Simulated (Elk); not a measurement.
# Optical response of TePb

Wanted: where TePb starts to absorb, how strongly, and its refractive index.

Program: Elk 11.2.3 (patched build). Level of theory: DFT, PBE, all-electron APW+lo, Dirac cores, scalar-relativistic bands, independent-particle optical response without local fields. Results are calculated unless marked as measured.

## Step 1: Starting point

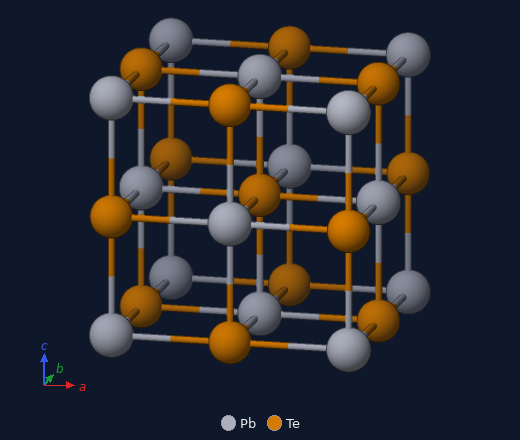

The cell as given, slightly off an axis (lead light grey, tellurium orange). This picture shows the conventional cell, with its axes. Some periodic images of atoms are drawn too.

## Step 2: Ground state

The self-consistent density comes first; it also tells whether there is a gap, which decides the occupations and the need for a Drude term.

This step: DFT, PBE, all-electron APW+lo, Dirac cores, scalar-relativistic bands, ground state (Elk 11.2.3 (patched build)).

Input file elk.in:

```
tasks
  0
  120

xctype
  20

nempty
  10

lorbcnd
  .true.

rgkmax
  7.0

swidth
  0.0018375

maxscl
  100

epsengy
  1e-05

sppath
  './'

avec
  0.000000000000 6.105705108666 6.105705108666
  6.105705108666 0.000000000000 6.105705108666
  6.105705108666 6.105705108666 0.000000000000

atoms
  2
  'Pb.in'
  1
  0.000000000000 0.000000000000 0.000000000000   0.000 0.000 0.000
  'Te.in'
  1
  0.500000000000 0.500000000000 0.500000000000   0.000 0.000 0.000

ngridk
  8 8 8
```

Command:

```
$ OMP_NUM_THREADS=4 elk
```

Numbers of over 12 decimals in the logs are rounded to 6 here.

The log of the run:

```text
┌─────────────────────────┐
│ Elk code version 11.2.3 │
└─────────────────────────┘

All units are atomic (Hartree, Bohr, etc.)

┌─────────────────────────────────────────────────┐
│ Ground-state run starting from atomic densities │
└─────────────────────────────────────────────────┘

Lattice vectors :
   0.000000000       6.105705109       6.105705109
   6.105705109       0.000000000       6.105705109
   6.105705109       6.105705109       0.000000000

Reciprocal lattice vectors :
 -0.5145339642      0.5145339642      0.5145339642
  0.5145339642     -0.5145339642      0.5145339642
  0.5145339642      0.5145339642     -0.5145339642

Unit cell volume      :    455.2369142
Brillouin zone volume :   0.5448815896

Muffin-tin inner radius fraction :   0.1000000000E-01

Nuclei treated as point charges

Species : 1 (Pb)
 parameters loaded from : Pb.in
 name : lead
 nuclear charge    :   -82.00000000
 electronic charge :    82.00000000
 atomic mass :    377702.4943
 muffin-tin radius :    2.800000000
 number of radial points in muffin-tin :   1393
 inner part over the whole radius :   0.9993555083E-02
 number on inner part of muffin-tin    :   1001
 approximate nuclear radius :   0.1047603524E-03
 number of mesh points to nuclear radius :    525
 atomic positions (lattice), magnetic fields (Cartesian) :
  1 :   0.00000000  0.00000000  0.00000000    0.00000000  0.00000000  0.00000000

Species : 2 (Te)
 parameters loaded from : Te.in
 name : tellurium
 nuclear charge    :   -52.00000000
 electronic charge :    52.00000000
 atomic mass :    232600.5708
 muffin-tin radius :    2.600000000
 number of radial points in muffin-tin :   1193
 inner part over the whole radius :   0.9992174838E-02
 number on inner part of muffin-tin    :    851
 approximate nuclear radius :   0.8944870508E-04
 number of mesh points to nuclear radius :    430
 atomic positions (lattice), magnetic fields (Cartesian) :
  1 :   0.50000000  0.50000000  0.50000000    0.00000000  0.00000000  0.00000000

Total number of atoms per unit cell :    2
Total muffin-tin volume :    165.5744992
 ratio of muffin-tin to unit cell volume :   0.3637106176

Spin treatment :
 spin-unpolarised

Number of Bravais lattice symmetries :   48
Number of crystal symmetries         :   48
Crystal has inversion symmetry
Real symmetric eigensolver will be used

k-point grid :      8     8     8
k-point offset :    0.000000000       0.000000000       0.000000000
k-point set is reduced with full crystal symmetry group
Total number of k-points :       29

Muffin-tin radius times maximum |G+k| :    7.000000000
 using average radius
Maximum |G+k| for APW functions       :    2.592592593
Maximum (1/2)|G+k|²                   :    3.360768176
Maximum |G| for potential and density :    12.00000000
Constant for pseudocharge density :    8
 order of it for each species :   15  15
 order of it for pair densities of each species (exact exchange by exxq0 0: 15) :   10   9
Radial integration step length :    1

G-vector grid sizes :     35    35    35
Number of G-vectors :    13323

Maximum angular momentum used for
 APW functions            :    8
 outer part of muffin-tin :    6
 inner part of muffin-tin :    2

Total nuclear charge    :   -134.0000000
Total core charge       :    104.0000000
Total valence charge    :    30.00000000
Total excess charge     :    0.000000000
Total electronic charge :    134.0000000

Effective Wigner radius, rₛ :   0.9325698152

Number of empty states         :     20
Total number of valence states :     36
Total number of core states    :    104

Conduction state local-orbitals added automatically
Third-order local-orbitals added for an l without core states : F
Total number of local-orbitals :    128

Exchange-correlation functional :     20     0     0
 Perdew-Burke-Ernzerhof, Phys. Rev. Lett. 77, 3865 (1996)
 gradient requirement :    1
 generalised gradient approximation (GGA)

Smearing type :    3
 Fermi-Dirac
Smearing width :   0.1837500000E-02
Effective electronic temperature (K) :    580.2366081

Mixing type :    3
 Broyden mixing, J. Phys. A: Math. Gen. 17, L317 (1984)

Kohn-Sham potential initialised from atomic data

┌──────────────────────────────┐
│ Self-consistent loop started │
└──────────────────────────────┘

┌─────────────────┐
│ Loop number : 1 │
└─────────────────┘

Energies :
 Fermi                       :     0.75143138036721E-01
 sum of occupied eigenvalues :     -17091.189404519
 electron kinetic            :      31558.290919273
 core electron kinetic       :      31261.734873944
 Coulomb                     :     -58717.960183701
 Coulomb potential           :     -47897.218203962
 nuclear-nuclear             :     -2150.4200062239
 electron-nuclear            :     -65272.218115456
 Hartree                     :      8704.6779379796
 Madelung                    :     -34769.351081720
 xc potential                :     -752.26211982999
 exchange                    :     -558.64259535568
 correlation                 :     -7.861593
 electron entropic           :    -0.28695627979241E-06
 total energy                :     -27726.173453352

Density of states at Fermi energy :   0.9895547507E-02
 (states/Hartree/unit cell)

Estimated indirect band gap :   0.2745258130E-01
 from k-point 5 to k-point 5
Estimated direct band gap   :   0.2745258130E-01
 at k-point 5

Charges :
 core                        :    104.0000000
 valence                     :    30.00000000
 interstitial                :    3.855896840
 muffin-tins (core leakage)
  species : 1 (Pb)
   atom 1                    :    80.07916955     (  0.1220391144E-02)
  species : 2 (Te)
   atom 1                    :    50.06493361     (  0.4034631270E-03)
 total in muffin-tins        :    130.1441032
 total calculated charge     :    133.9983626
 total charge                :    134.0000000
 error                       :   0.1637365277E-02

┌─────────────────┐
│ Loop number : 2 │
└─────────────────┘

Energies :
 Fermi                       :     0.76164064646109E-01
 sum of occupied eigenvalues :     -17091.083851785
 electron kinetic            :      31557.334147367
 core electron kinetic       :      31260.955417930
 Coulomb                     :     -58717.963858451
 Coulomb potential           :     -47897.171559125
 nuclear-nuclear             :     -2150.4200062239
 electron-nuclear            :     -65272.269980464
 Hartree                     :      8704.7261282366
 Madelung                    :     -34769.378078888
 xc potential                :     -751.24644002709
 exchange                    :     -558.64306135796
 correlation                 :     -7.861620
 electron entropic           :    -0.28946981781829E-06
 total energy                :     -27727.134392644

Density of states at Fermi energy :   0.9989689226E-02
 (states/Hartree/unit cell)

Estimated indirect band gap :   0.2741999279E-01
 from k-point 5 to k-point 5
Estimated direct band gap   :   0.2741999279E-01
 at k-point 5

Charges :
 core                        :    104.0000000
 valence                     :    30.00000000
 interstitial                :    3.855988531
 muffin-tins (core leakage)
  species : 1 (Pb)
   atom 1                    :    80.08147174     (  0.1219474713E-02)
  species : 2 (Te)
   atom 1                    :    50.06253973     (  0.4035164024E-03)
 total in muffin-tins        :    130.1440115
 total calculated charge     :    133.9983635
 total charge                :    134.0000000
 error                       :   0.1636493174E-02

RMS change in Kohn-Sham potential (target) :   0.1613203621     (  0.1000000000E-05)
Absolute change in total energy (target)   :   0.9609392927     (  0.1000000000E-04)

[... 14 loops left out ...]

┌──────────────────┐
│ Loop number : 17 │
└──────────────────┘

Energies :
 Fermi                       :     0.192700
 sum of occupied eigenvalues :     -17076.777426564
 electron kinetic            :      31558.215805020
 core electron kinetic       :      31260.412644293
 Coulomb                     :     -58717.280387472
 Coulomb potential           :     -47894.107214942
 nuclear-nuclear             :     -2150.4200062239
 electron-nuclear            :     -65273.766594929
 Hartree                     :      8706.9062136808
 Madelung                    :     -34770.226780001
 xc potential                :     -740.88601664246
 exchange                    :     -558.66129221774
 correlation                 :     -7.862377
 electron entropic           :    -0.39523952747873E-06
 total energy                :     -27725.588251594

Density of states at Fermi energy :   0.1363832709E-01
 (states/Hartree/unit cell)

Estimated indirect band gap :   0.2659344236E-01
 from k-point 5 to k-point 5
Estimated direct band gap   :   0.2659344236E-01
 at k-point 5

Charges :
 core                        :    104.0000000
 valence                     :    30.00000000
 interstitial                :    3.819897752
 muffin-tins (core leakage)
  species : 1 (Pb)
   atom 1                    :    80.21377711     (  0.1173098036E-02)
  species : 2 (Te)
   atom 1                    :    49.96632514     (  0.4007339743E-03)
 total in muffin-tins        :    130.1801022
 total calculated charge     :    133.9984105
 total charge                :    134.0000000
 error                       :   0.1589524191E-02

RMS change in Kohn-Sham potential (target) :   0.8374982199E-08 (  0.1000000000E-05)
Absolute change in total energy (target)   :   0.2258009772E-05 (  0.1000000000E-04)

Convergence targets achieved

┌──────────────────┐
│ Loop number : 18 │
└──────────────────┘

Energies :
 Fermi                       :     0.192700
 sum of occupied eigenvalues :     -17076.777426609
 electron kinetic            :      31558.215804997
 core electron kinetic       :      31260.412644262
 Coulomb                     :     -58717.280387465
 Coulomb potential           :     -47894.107214941
 nuclear-nuclear             :     -2150.4200062239
 electron-nuclear            :     -65273.766594897
 Hartree                     :      8706.9062136567
 Madelung                    :     -34770.226779994
 xc potential                :     -740.88601666435
 exchange                    :     -558.66129221672
 correlation                 :     -7.862377
 electron entropic           :    -0.39523958431978E-06
 total energy                :     -27725.588251608

Density of states at Fermi energy :   0.1363832923E-01
 (states/Hartree/unit cell)

Estimated indirect band gap :   0.2659344184E-01
 from k-point 5 to k-point 5
Estimated direct band gap   :   0.2659344184E-01
 at k-point 5

Charges :
 core                        :    104.0000000
 valence                     :    30.00000000
 interstitial                :    3.819897754
 muffin-tins (core leakage)
  species : 1 (Pb)
   atom 1                    :    80.21377711     (  0.1173098034E-02)
  species : 2 (Te)
   atom 1                    :    49.96632514     (  0.4007339757E-03)
 total in muffin-tins        :    130.1801022
 total calculated charge     :    133.9984105
 total charge                :    134.0000000
 error                       :   0.1589524192E-02

┌──────────────────────────────┐
│ Self-consistent loop stopped │
└──────────────────────────────┘

Warning : core states of species 1 leak from the muffin-tin :   0.1173098034E-02

Warning : core states of species 2 leak from the muffin-tin :   0.4007339757E-03

Wrote STATE.OUT
```

Wall time 9.8 s (4 threads of Intel Xeon Platinum 8375C at 2.90GHz (Ice Lake), shared host); peak memory 0.12 GiB.

This step gave:

* total energy: -27726 Ha
* Fermi energy: 5.244 eV
* DOS at the Fermi level: 5.01e-4 states/eV/cell
* gap on the k-mesh: 0.7236 eV
* direct gap on the mesh: 0.7236 eV

There is a gap, 0.72 eV on this mesh (points off the mesh can give less), so no carriers' term is needed.

## Step 3: Independent particles

With the density converged, the vertical transitions are summed over the zone.

This step: DFT, PBE, all-electron APW+lo, Dirac cores, scalar-relativistic bands, independent-particle optical response without local fields (Elk 11.2.3 (patched build)).

elk.in, as its differences from that of step 2:

```diff
@@ -1,4 +1,6 @@
 tasks
-  0
-  120
+  121
+
+optcomp
+  1 1
 
@@ -17,9 +19,7 @@
 swidth
-  0.0018375
+  0.0055124
 
-maxscl
-  100
-
-epsengy
-  1e-05
+wplot
+  400 100 0
+  0.0 0.51449
```

Command:

```
$ OMP_NUM_THREADS=4 elk
```

The log of the run:

```text
┌─────────────────────────────────┐
│ Elk code version 11.2.3 started │
└─────────────────────────────────┘

Info(readinput): the functional depends on the density's gradient
 muffin-tin radial points multiplied by    2.00000
 (not where nrmtscf is given)

┌────────────────────┐
│ Current task : 121 │
└────────────────────┘

Info(dielectric):
 dielectric tensor written to EPSILON_ij.OUT
 optical conductivity written to SIGMA_ij.OUT
 for components
  i = 1, j = 1

┌──────────────────┐
│ Elk code stopped │
└──────────────────┘
```

Run time: 0.98 s. Hardware: 4 threads; peak memory 0.05 GiB; 4.6 s of CPU time.

Numbers from this step:

* electronic dielectric constant ε∞, mean over x, y and z (by symmetry where fewer were run): 30.09

The Im ε, E ∥ x has structure finer than the step of the table below, so its rows give means over 1 eV, whole bins alone (the curve runs from 0 to 14.0 eV). Peaks (eV: height): 2.0: 74.0.

Sum at mesh points, not converged in k; values under the direct gap are tails of Lorentzian lines. The Im ε, E ∥ x by photon energy; means over each step:

```tsv
photon energy (eV)	Im ε, E ∥ x
1	10.3
2	51.1
3	14.4
4	4.76
5	2.53
6	4.02
7	4.38
8	2.41
9	1.80
10	1.54
11	0.986
12	0.749
13	0.581
```

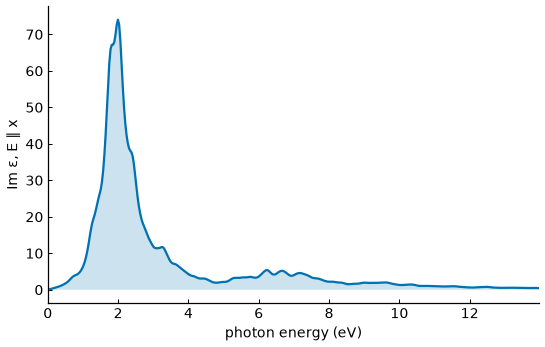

Im ε, E ∥ x against photon energy.

The reflectivity at normal incidence, E ∥ x has structure finer than the step of the table below, so its rows give means over 0.5 eV, whole bins alone (the curve runs from 0 to 14.0 eV). Peaks (eV: height): 2.59: 76.1, 7.87: 51.6, 9.90: 46.0, 10.54: 47.5, 11.87: 45.0, 12.67: 40.9.

Sum at mesh points, not converged in k. Reflectivity at normal incidence, E ∥ x against photon energy; means over each step:

```tsv
photon energy (eV)	reflectivity at normal incidence, E ∥ x (%)
0.5	49.2
1.0	53.4
1.5	60.2
2.0	70.8
2.5	74.2
3.0	71.4
3.5	71.1
4.0	71.5
4.5	66.6
5.0	43.6
5.5	30.1
6.0	27.6
6.5	35.4
7.0	39.4
7.5	47.3
8.0	49.6
8.5	46.2
9.0	36.0
9.5	37.6
10.0	43.5
10.5	43.9
11.0	42.5
11.5	39.7
12.0	41.6
12.5	35.9
13.0	35.5
13.5	32.5
```

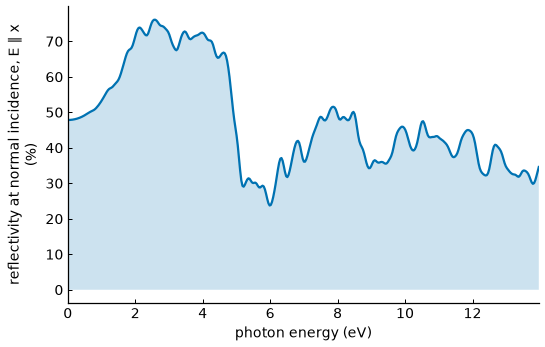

Reflectivity at normal incidence, E ∥ x against photon energy.

Sum at mesh points, not converged in k; values under the direct gap are tails of Lorentzian lines. Table of loss function −Im 1/ε at q → 0, E ∥ x by energy loss; read off at these points:

```tsv
energy loss (eV)	loss function −Im 1/ε at q → 0, E ∥ x
0.0	0
1.0	0.00383
2.0	0.0135
3.0	0.0380
4.0	0.0592
5.0	0.292
5.1	0.361
6.0	0.271
7.0	0.228
8.0	0.237
9.0	0.405
10.0	0.397
11.0	0.565
12.0	0.830
12.2	1.08
13.0	1.36
13.7	1.75
```

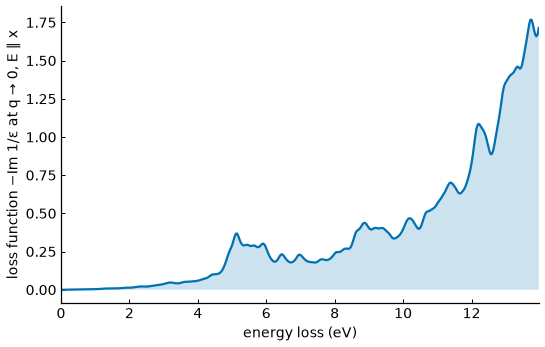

Loss function −Im 1/ε at q → 0, E ∥ x against energy loss.

At chosen wavelengths:

```tsv
wavelength (nm)	n	k	R (%)	1/α
1550	5.95	0.340	50.8	363 nm
532	3.54	5.427	71.7	7.8 nm
450	1.86	4.573	74.4	7.8 nm
405	1.52	3.763	70.4	8.6 nm
365	1.30	3.647	72.0	8.0 nm
248	0.73	1.479	43.8	13 nm
193	1.30	1.607	33.9	9.6 nm
```

Below the direct gap, k and the depth come from the tails of the Lorentzian lines, not from transitions.

## Step 4: What came out

```yaml
electronic_dielectric_constant_eps_infinity_mean_over_x_y_and_z_by_symmetry_where_fewer_were_run_independent_particles: 30.1
```

What this shows: At this level (PBE, independent particles) TePb has ε∞ = 30.1 and n = 5.95 at 1550 nm. On the mesh the gap is 0.72 eV and the least direct gap 0.72 eV. Excitons and phonon-assisted transitions are missing, and so are local fields; PBE gaps are as a rule too small, which pulls the onset down and ε∞ up, while the missing spin-orbit coupling works the other way with such heavy atoms. Spin-orbit coupling is left out although heavy atoms are present. The sum runs over mesh points 0.21 Å⁻¹ apart with no interpolation, so peaks are partly noise of the mesh; over so small a direct gap single mesh points weigh heavily, so ε∞, n and their changes from run to run can be far off.

[Machine, clock and banner lines and Python warnings are left out of the logs.]

[Logs are printed without paths, hosts, clocks, repeated set-up lines and the standing remarks that a program may print on its own settings, such as how far it seeks lower states.]

[Hosts, paths, dates, database ids (printed as entryN), source tags and the programs' standing remarks are cut or masked in the printed files.]
